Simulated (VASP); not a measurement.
# NbB2 with LDA: from relaxation to properties, part 2 of 3

What structure and properties does LDA give NbB2, and how near are they to the measured ones? The start is a cell from a database of measured crystal structures.

VASP 6.6.1; LDA; plane waves and PAW (Nb_sv, B).

Still holding for the runs below: This run has no spin polarisation. Its electron count is odd, so without a moment it is a metal by construction.

So far. Step 2 (Full relaxation (LDA)): It ends with forces that vanish by symmetry and a pressure of 0.08 GPa. The volume lies -1.7 % from that of the database's start, which holds the thermal and zero-point expansion of its experiment. Step 3 (Second relaxation): It ends with forces that vanish by symmetry and a pressure of 0.07 GPa. The volume moved by under 0.01 %: the run met its threshold at the first step. The relaxed cell has a = 3.075, c = 3.272 Å (conventional setting).

The database entry behind the starting cell differs from later determinations by our own check (an axis about 1.2 % long against later determinations), so it need not match the best structure at ambient conditions.

## 4. Density, ELF and potential (LDA)

A single point on the relaxed cell gives a clean self-consistent state, with density, ELF and potential written out.

Contents of INCAR:

```
SYSTEM = NbB2
PREC = Accurate
ENCUT = 420
EDIFF = 1E-06
NELM = 100
ISMEAR = 0
SIGMA = 0.05
LREAL = .FALSE.
ALGO = Normal
GGA = CA
NBANDS = 15
LORBIT = 11
LWAVE = .FALSE.
LCHARG = .TRUE.
ISIF = 2
LELF = .TRUE.
LVHAR = .TRUE.
```

Contents of POSCAR:

```
NbB2
1.0
    3.0749110978      0.0000000000      0.0000000000
   -1.5374555489      2.6629511251      0.0000000000
    0.0000000000      0.0000000000      3.2721003933
Nb B
1 2
Direct
    0.0000000000      0.0000000000      0.0000000000
    0.3333333333      0.6666666667      0.5000000000
    0.6666666667      0.3333333333      0.5000000000
```

Contents of KPOINTS:

```
Automatic mesh
0
Gamma
10 10 8
0 0 0
```

PAW data sets: Nb_sv and B (LDA family, release 64).

Run with:

```console
$ mpirun -np 2 vasp_std
```

What it wrote:

```text
[banner, memory and clock lines left out]
running    2 mpi-ranks, on    1 nodes
 distrk:  each k-point on    2 cores,    1 groups
 distr:  one band on    1 cores,    2 groups

 POSCAR found type information on POSCAR NbB
 POSCAR found :  2 types and       3 ions
 LDA part: xc-table for (Slater(with rela. corr.)+CA(PZ))
 , standard interpolation
|                                                                             |
|           W    W    AA    RRRRR   N    N  II  N    N   GGGG   !!!           |
|           W    W   A  A   R    R  NN   N  II  NN   N  G    G  !!!           |
|           W    W  A    A  R    R  N N  N  II  N N  N  G       !!!           |
|           W WW W  AAAAAA  RRRRR   N  N N  II  N  N N  G  GGG   !            |
|           WW  WW  A    A  R   R   N   NN  II  N   NN  G    G                |
|           W    W  A    A  R    R  N    N  II  N    N   GGGG   !!!           |
|                                                                             |
|     The number of bands has been changed from the values supplied in        |
|     The orbitals not found in the WAVECAR file will be initialized with     |
|     random numbers, which is usually adequate. For correlated               |
|     calculations, however, you should redo the groundstate calculation.     |
|     I found NBANDS = 15. Now, NBANDS = 16.                                  |
|                                                                             |

 POSCAR, INCAR and KPOINTS ok, starting setup
 FFT: planning ... GRIDC
 FFT: planning ... GRID_SOFT
 FFT: planning ... GRID
 WAVECAR not read
 entering main loop
       N       E                     dE             d eps       ncg     rms          rms(c)
DAV:   1     0.120184587495E+03    0.12018E+03   -0.88743E+03  2248   0.101E+03
DAV:   2    -0.269321225675E+02   -0.14712E+03   -0.14284E+03  2864   0.370E+02
DAV:   3    -0.318636543050E+02   -0.49315E+01   -0.48231E+01  3464   0.588E+01
DAV:   4    -0.320351020983E+02   -0.17145E+00   -0.17133E+00  2824   0.100E+01
DAV:   5    -0.320423387990E+02   -0.72367E-02   -0.72353E-02  3728   0.183E+00    0.123E+01
DAV:   6    -0.285431729145E+02    0.34992E+01   -0.13134E+01  3696   0.273E+01    0.286E+00
DAV:   7    -0.285548800974E+02   -0.11707E-01   -0.42445E-01  2640   0.572E+00    0.203E+00
DAV:   8    -0.285515204369E+02    0.33597E-02   -0.67338E-02  4120   0.216E+00    0.327E-01
DAV:   9    -0.285508603276E+02    0.66011E-03   -0.44516E-03  3224   0.645E-01    0.119E-01
DAV:  10    -0.285507522795E+02    0.10805E-03   -0.72043E-04  3096   0.254E-01    0.253E-02
DAV:  11    -0.285507407113E+02    0.11568E-04   -0.57485E-05  3296   0.794E-02    0.138E-02
DAV:  12    -0.285507402950E+02    0.41626E-06   -0.17648E-06  2408   0.119E-02
   1 F= -.28550740E+02 E0= -.28549509E+02  d E =-.246354E-02
```

Elapsed: 6 s, on 2 MPI ranks of Intel Xeon 6975P-C (Granite Rapids), shared host; peak memory 0.23 GiB; 11 s of CPU time.

OUTCAR, selected parts (step 4):

```text
The static configuration has the point symmetry D_6h.

 Found     70 irreducible k-points:

   k-points           NKPTS =     70   k-points in BZ     NKDIM =     70   number of bands    NBANDS=     16

   NELECT =      19.0000    total number of electrons

 E-fermi :  12.8983

 k-point     3 :       0.2000   -0.0000    0.0000
  band No.  band energies     occupation
    ...
      5      -0.5734      2.00000
      6       6.8564      2.00000
      7       8.6621      2.00000
      8       8.7896      2.00000
      9       8.9632      2.00000
     10      13.8870      0.00000
     11      14.0280      0.00000
     12      14.7881      0.00000
     13      15.5851      0.00000
     14      18.9926      0.00000
    ...

 k-point     4 :       0.3000    0.0000    0.0000
  band No.  band energies     occupation
    ...
      5       0.3224      2.00000
      6       5.5336      2.00000
      7       8.1683      2.00000
      8       8.7050      2.00000
      9       8.9002      2.00000
     10      13.5941      0.00000
     11      14.0969      0.00000
     12      14.8554      0.00000
     13      15.5016      0.00000
     14      19.3219      0.00000
    ...

  Total        0.0085041      0.0085041      0.0148224      0.0000000      0.0000000     -0.0000000
  in kB        0.5085302      0.5085302      0.8863511      0.0000000      0.0000000     -0.0000000
  external PRESSURE =       0.6344705 kB  Pullay stress =       0.0000000 kB

 POSITION                                       TOTAL-FORCE (eV/Angst)
 -----------------------------------------------------------------------------------
      0.00000      0.00000      0.00000         0.000000      0.000000     -0.000000
     -0.00000      1.77530      1.63605        -0.000000      0.000000     -0.000000
      1.53746      0.88765      1.63605         0.000000      0.000000      0.000000
 -----------------------------------------------------------------------------------
    total drift:                               -0.000000      0.000000      0.000000

  FREE ENERGIE OF THE ION-ELECTRON SYSTEM (eV)
  ---------------------------------------------------
  free  energy   TOTEN  =       -28.5507402950 eV

  energy  without entropy=      -28.5482767595  energy(sigma->0) =      -28.54950853

[... 11 parts as in an earlier step ...]

[... 2 further parts left out ...]
```

This step gave:

* SCF cycles: 12
* bands: 16
* pressure: 0.06345 GPa

Valence electrons inside each PAW sphere by angular momentum. Sphere charges, by row:

```tsv
atom	s (e)	p (e)	d (e)	tot (e)
Nb1	2.157	6.066	2.626	10.85
B2	0.669	1.337	0	2.006
B3	0.669	1.337	0	2.006
```

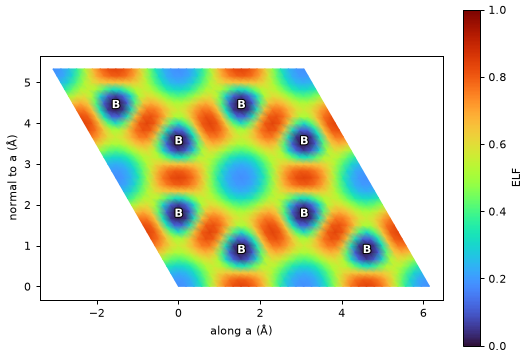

ELF in the ab plane at fractional z = 0.500, with atoms of B within 0.2 Å of it. It is the smooth field of the valence electrons, not physical close to the nuclei.

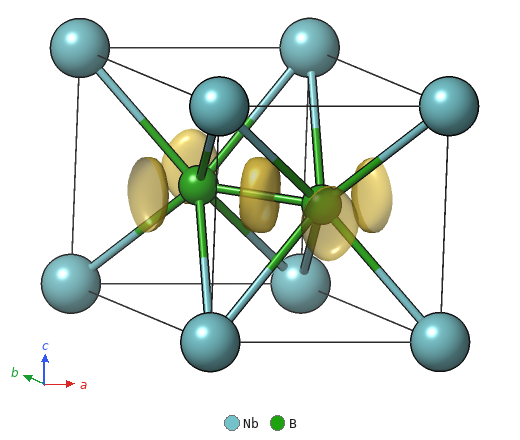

Surface of ELF = 0.76.

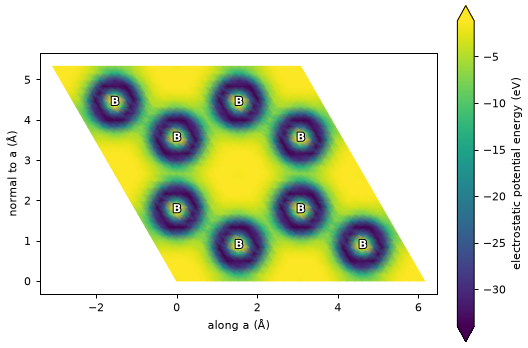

Electrostatic potential energy in the ab plane at fractional z = 0.500, with atoms of B within 0.2 Å of it. With pseudopotentials it is smooth inside the atoms' cores, unlike the true potential.

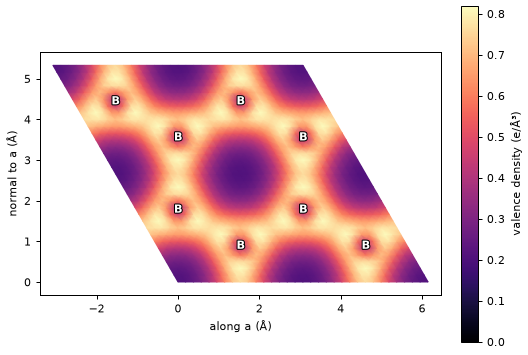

Valence density in the ab plane at fractional z = 0.500, with atoms of B within 0.2 Å of it. It is the smooth field of the valence electrons, not physical close to the nuclei.

In this run the pressure is 0.06 GPa, small enough to go on.

## 5. Bands along the symmetry lines (LDA)

Levels along the symmetry lines show where the bands peak and cross; KPOINTS_OPT computes them in the converged potential.

Contents of INCAR:

```
SYSTEM = NbB2
PREC = Accurate
ENCUT = 420
EDIFF = 1E-06
NELM = 100
ISMEAR = 0
SIGMA = 0.05
LREAL = .FALSE.
ALGO = Normal
GGA = CA
NBANDS = 22
LORBIT = 11
LWAVE = .FALSE.
LCHARG = .FALSE.
KPAR = 2
```

POSCAR is that of step 4.

KPOINTS is that of step 4.

Contents of KPOINTS_OPT:

```
Line mode
16
Line-mode
Reciprocal
  0.00000000   0.00000000   0.00000000 GAMMA
  0.50000000   0.00000000   0.00000000 M

  0.50000000   0.00000000   0.00000000 M
  0.33333333   0.33333333   0.00000000 K

  0.33333333   0.33333333   0.00000000 K
  0.00000000   0.00000000   0.00000000 GAMMA

  0.00000000   0.00000000   0.00000000 GAMMA
  0.00000000   0.00000000   0.50000000 A

  0.00000000   0.00000000   0.50000000 A
  0.50000000   0.00000000   0.50000000 L

  0.50000000   0.00000000   0.50000000 L
  0.33333333   0.33333333   0.50000000 H

  0.33333333   0.33333333   0.50000000 H
  0.00000000   0.00000000   0.50000000 A

  0.50000000   0.00000000   0.50000000 L
  0.50000000   0.00000000   0.00000000 M

  0.33333333   0.33333333   0.00000000 K
  0.33333333   0.33333333   0.50000000 H
```

Run with:

```console
$ mpirun -np 2 vasp_std
```

What it wrote:

```text
[... set-up lines as in an earlier step ...]
 entering main loop
       N       E                     dE             d eps       ncg     rms          rms(c)
DAV:   1     0.124280454297E+03    0.12428E+03   -0.82285E+03  3080   0.734E+02
DAV:   2    -0.269580848385E+02   -0.15124E+03   -0.14442E+03  3528   0.284E+02
DAV:   3    -0.319349126074E+02   -0.49768E+01   -0.48930E+01  4554   0.496E+01
DAV:   4    -0.320392976086E+02   -0.10439E+00   -0.10411E+00  3956   0.590E+00
DAV:   5    -0.320425156338E+02   -0.32180E-02   -0.32177E-02  4542   0.989E-01    0.123E+01
DAV:   6    -0.285564617518E+02    0.34861E+01   -0.86036E+00  4782   0.198E+01    0.287E+00
DAV:   7    -0.285573114564E+02   -0.84970E-03   -0.29598E-01  3846   0.395E+00    0.210E+00
DAV:   8    -0.285510466574E+02    0.62648E-02   -0.31775E-02  5522   0.125E+00    0.254E-01
DAV:   9    -0.285507791813E+02    0.26748E-03   -0.14862E-03  3942   0.292E-01    0.981E-02
DAV:  10    -0.285507449886E+02    0.34193E-04   -0.22775E-04  4106   0.109E-01    0.208E-02
DAV:  11    -0.285507410741E+02    0.39146E-05   -0.94013E-06  4270   0.303E-02    0.153E-02
DAV:  12    -0.285507403289E+02    0.74513E-06   -0.63110E-07  2990   0.598E-03
   1 F= -.28550740E+02 E0= -.28549509E+02  d E =-.246336E-02
 Start KPOINTS_OPT (optional k-point list driver)
k-point batch [1-70\144]
       N       E                     dE             ncg
DAV:   1     0.225900791803E+04   -0.25722E+05     3088
DAV:   2    -0.836144383835E+04   -0.10620E+05     3466
DAV:   3    -0.872151513111E+04   -0.36007E+03     4492
DAV:   4    -0.872964997919E+04   -0.81348E+01     3890
DAV:   5    -0.872997922080E+04   -0.32924E+00     4352
DAV:   6    -0.872998346167E+04   -0.42409E-02     3922
DAV:   7    -0.872998354573E+04   -0.84053E-04     4150
DAV:   8    -0.872998354664E+04   -0.90876E-06     2610
[...]
k-point batch [141-144\144]
       N       E                     dE             ncg
DAV:   1     0.477513089469E+05   -0.31945E+04      176
DAV:   2     0.471978770272E+05   -0.55343E+03      202
DAV:   3     0.471820514224E+05   -0.15826E+02      282
DAV:   4     0.471817216750E+05   -0.32975E+00      226
DAV:   5     0.471817160851E+05   -0.55899E-02      256
DAV:   6     0.471817160212E+05   -0.63896E-04      248
DAV:   7     0.471817160207E+05   -0.44757E-06      248
```

Elapsed: 11 s, on 2 MPI ranks; peak memory 0.3 GiB.

Parts of OUTCAR (step 5):

```text
   k-points           NKPTS =     70   k-points in BZ     NKDIM =     70   number of bands    NBANDS=     22

   NELECT =      19.0000    total number of electrons

 E-fermi :  12.8983

 k-point     1 :       0.0000    0.0000    0.0000
  band No.  band energies     occupation
    ...
      5      -1.3763      2.00000
      6       8.4736      2.00000
      7       8.4736      2.00000
      8       8.5253      2.00000
      9       9.8342      2.00000
     10      14.2472      0.00000
     11      14.2472      0.00000
     12      16.1967      0.00000
     13      16.1967      0.00000
     14      17.2832      0.00000
    ...

  Total        0.0081788      0.0081788      0.0151207      0.0000000      0.0000000     -0.0000000
  in kB        0.4890794      0.4890794      0.9041921      0.0000000      0.0000000     -0.0000000
  external PRESSURE =       0.6274503 kB  Pullay stress =       0.0000000 kB

 POSITION                                       TOTAL-FORCE (eV/Angst)
 -----------------------------------------------------------------------------------
      0.00000      0.00000      0.00000        -0.000000      0.000000      0.000000
     -0.00000      1.77530      1.63605        -0.000000     -0.000000      0.000000
      1.53746      0.88765      1.63605         0.000000      0.000000      0.000000
 -----------------------------------------------------------------------------------
    total drift:                               -0.000000      0.000000      0.000000

  FREE ENERGIE OF THE ION-ELECTRON SYSTEM (eV)
  ---------------------------------------------------
  free  energy   TOTEN  =       -28.5507403289 eV

  energy  without entropy=      -28.5482769690  energy(sigma->0) =      -28.54950865

[... 8 parts as in an earlier step ...]

[... 8 further parts left out ...]
```

Spin-orbit coupling is off here; it would split degenerate levels.

This step gave:

```yaml
bands: 22
pressure: 0.06275 GPa
```

Electronic bands along the path, in eV, zero at the Fermi level; # counts the bands kept:

```tsv
point	#1	#2	#3	#4	#5	#6	#7	#8
Γ	-4.42	-4.42	-4.37	-3.06	1.35	1.35	3.30	3.30
M	-9.67	-5.27	-4.56	-4.27	0.40	1.82	2.68	3.32
K	-9.05	-8.60	-3.81	-3.81	0.08	0.08	1.10	7.55
Γ	-4.42	-4.42	-4.37	-3.06	1.35	1.35	3.30	3.30
A	-8.65	-2.00	-2.00	-1.82	-1.82	-1.18	-1.18	0.78
L	-8.09	-6.38	-5.91	-3.32	2.32	3.08	3.80	5.28
H	-10.20	-6.15	-4.33	-4.33	2.37	4.94	4.94	5.31
A	-8.65	-2.00	-2.00	-1.82	-1.82	-1.18	-1.18	0.78
jump to L	-8.09	-6.38	-5.91	-3.32	2.32	3.08	3.80	5.28
M	-9.67	-5.27	-4.56	-4.27	0.40	1.82	2.68	3.32
jump to K	-9.05	-8.60	-3.81	-3.81	0.08	0.08	1.10	7.55
H	-10.20	-6.15	-4.33	-4.33	2.37	4.94	4.94	5.31
```

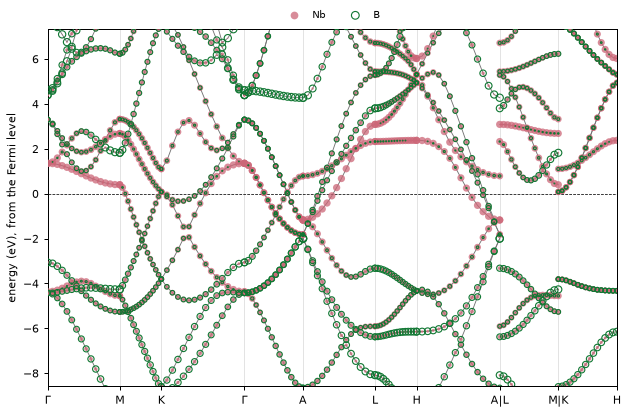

Electronic bands along the path; dots are coloured as in the legend, and their area grows with the weight.

There is no gap at this level.

## 6. Total and projected DOS (LDA)

Here the states are counted by energy and projected on the atoms. The mesh is finer than in the run before.

Edit INCAR of step 5 so:

```diff
@@ -5,3 +5,3 @@
 NELM = 100
-ISMEAR = 0
+ISMEAR = -5
 SIGMA = 0.05
@@ -15 +15,2 @@
 KPAR = 2
+NEDOS = 2001
```

POSCAR is that of step 5.

Contents of KPOINTS:

```
Automatic mesh
0
Gamma
15 15 12
0 0 0
```

Run with:

```console
$ mpirun -np 2 vasp_std
```

What it wrote:

```text
[... set-up lines as in an earlier step ...]
 entering main loop
       N       E                     dE             d eps       ncg     rms          rms(c)
DAV:   1     0.121880142014E+03    0.12188E+03   -0.81375E+03  8364   0.731E+02
DAV:   2    -0.270954640315E+02   -0.14898E+03   -0.14217E+03  9674   0.281E+02
DAV:   3    -0.318996251577E+02   -0.48042E+01   -0.47314E+01 12014   0.494E+01
DAV:   4    -0.320328842895E+02   -0.13326E+00   -0.13299E+00 10720   0.680E+00
DAV:   5    -0.320380293058E+02   -0.51450E-02   -0.51502E-02 12170   0.125E+00    0.123E+01
DAV:   6    -0.285581860435E+02    0.34798E+01   -0.88280E+00 12974   0.198E+01    0.288E+00
DAV:   7    -0.285584961935E+02   -0.31015E-03   -0.29500E-01 10622   0.401E+00    0.213E+00
DAV:   8    -0.285525116924E+02    0.59845E-02   -0.30883E-02 15060   0.120E+00    0.242E-01
DAV:   9    -0.285522184633E+02    0.29323E-03   -0.13837E-03 10170   0.265E-01    0.102E-01
DAV:  10    -0.285522333438E+02   -0.14881E-04   -0.20578E-04 11302   0.104E-01    0.241E-02
DAV:  11    -0.285522231101E+02    0.10234E-04   -0.70460E-06 11320   0.261E-02    0.133E-02
DAV:  12    -0.285522233587E+02   -0.24856E-06   -0.51367E-07  7818   0.543E-03
   1 F= -.28552223E+02 E0= -.28552223E+02  d E =0.000000E+00
 -----------------------------------------------------------------------------
|                                                                             |
|           W    W    AA    RRRRR   N    N  II  N    N   GGGG   !!!           |
|           W    W   A  A   R    R  NN   N  II  NN   N  G    G  !!!           |
|           W    W  A    A  R    R  N N  N  II  N N  N  G       !!!           |
|           W WW W  AAAAAA  RRRRR   N  N N  II  N  N N  G  GGG   !            |
|           WW  WW  A    A  R   R   N   NN  II  N   NN  G    G                |
|           W    W  A    A  R    R  N    N  II  N    N   GGGG   !!!           |
|                                                                             |
|     Tetrahedron method does not include variations of the Fermi             |
|     occupations, so forces and stress will be inaccurate. We suggest        |
|     using a different smearing scheme ISMEAR = 1 or 2 for metals in         |
|     relaxations.                                                            |
|                                                                             |
 -----------------------------------------------------------------------------
```

It took 14 s on 2 MPI ranks; peak memory 0.36 GiB.

OUTCAR, selected parts (step 6):

```text
   k-points           NKPTS =    189   k-points in BZ     NKDIM =    189   number of bands    NBANDS=     22

   NELECT =      19.0000    total number of electrons

 E-fermi :  13.0012

 k-point     1 :       0.0000    0.0000    0.0000
  band No.  band energies     occupation
    ...
      5      -1.3816      2.00000
      6       8.4703      2.00000
      7       8.4703      2.00000
      8       8.5358      2.00000
      9       9.8284      2.00000
     10      14.2643      0.00000
     11      14.2643      0.00000
     12      16.1966      0.00000
     13      16.1966      0.00000
     14      17.2783      0.00000
    ...

  Total        0.0221800      0.0221800      0.0045945      0.0000000      0.0000000      0.0000000
  in kB        1.3263246      1.3263246      0.2747422      0.0000000      0.0000000      0.0000000
  external PRESSURE =       0.9757971 kB  Pullay stress =       0.0000000 kB

 POSITION                                       TOTAL-FORCE (eV/Angst)
 -----------------------------------------------------------------------------------
      0.00000      0.00000      0.00000         0.000000      0.000000      0.000000
     -0.00000      1.77530      1.63605        -0.000000     -0.000000      0.000000
      1.53746      0.88765      1.63605         0.000000      0.000000     -0.000000
 -----------------------------------------------------------------------------------
    total drift:                               -0.000000      0.000000      0.000000

  FREE ENERGIE OF THE ION-ELECTRON SYSTEM (eV)
  ---------------------------------------------------
  free  energy   TOTEN  =       -28.5522233587 eV

  energy  without entropy=      -28.5522233587  energy(sigma->0) =      -28.55222336

[... 6 parts as in an earlier step ...]

[... 10 further parts left out ...]
```

With tetrahedra the forces and stress of a metal are not exact derivatives of the energy.

Numbers from this step:

```
irreducible k-points   : 189
Fermi energy           : 13.00 eV
pressure               : 0.09758 GPa
DOS at the Fermi level : 0.9891 states/eV/cell
```

The density of states has structure finer than the step of the table below, so its rows give means over 1 eV, whole bins alone (the curve runs from -12.0 to 6.62 eV). Peaks (eV: height): total -6.4: 2.08, -4.8: 3.92, 2.6: 2.30, 5.4: 2.14; Nb d -4.8: 1.02, 2.6: 1.54, 5.4: 0.82; B p -6.4: 0.889, -4.8: 1.20, 2.6: 0.298, 5.4: 0.481; B s -11.4: 0.494, -9.1: 0.235, 5.4: 0.211.

States under -12.0 eV and over 6.6 eV are left out. Table of density of states by energy, zero at the Fermi level; means over each step; values in states/eV/cell:

```tsv
energy (eV)	total	Nb d	B p	B s
-11	0.762	0.0767	0.0839	0.302
-10	0.290	0.0248	0.0496	0.0983
-9	0.655	0.0679	0.147	0.183
-8	0.622	0.0746	0.175	0.111
-7	0.793	0.109	0.273	0.0604
-6	1.32	0.235	0.508	0.0421
-5	2.04	0.515	0.662	0.0236
-4	1.59	0.508	0.415	0.00646
-3	0.681	0.318	0.125	0.00103
-2	0.197	0.110	0.0251	3.5e-4
-1	0.566	0.327	0.0784	0.00118
0	0.992	0.569	0.146	0.0121
1	1.34	0.794	0.188	0.0274
2	1.59	1.04	0.196	0.0339
3	1.70	1.11	0.221	0.0593
4	0.982	0.515	0.154	0.0694
5	1.13	0.448	0.256	0.0922
6	1.35	0.442	0.339	0.109
```

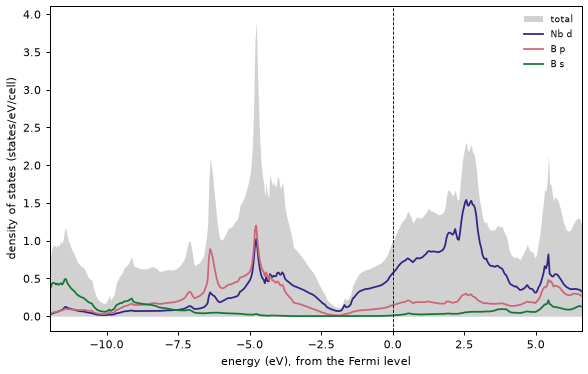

Density of states, plotted against energy.

The finer mesh and the other smearing move the Fermi level by +0.10 eV from the 10×10×8 run, one measure of the sampling error in the zero of the bands above. Of the states within 0.3 eV of the Fermi level, the largest shares in the PAW spheres are Nb d 57 % and B p 15 %. The rest lies in smaller channels or between the spheres.

[end of part 2 of 3]

[Lines on the potential files, build, host, timing and source positions are cut from VASP's logs without a mark.]

[Logs are printed without paths, hosts, clocks, repeated set-up lines and the standing remarks that a program may print on its own settings, such as how far it seeks lower states.]

[Hosts, paths, dates, database ids (printed as entryN), source tags and the programs' standing remarks are cut or masked in the printed files.]

[A measured line is paired with the nearest computed mode of its activity, which favours agreement.]

[In band tables of VASP the shares of atoms and orbitals are scaled to a sum of 1 inside the atoms' spheres.]
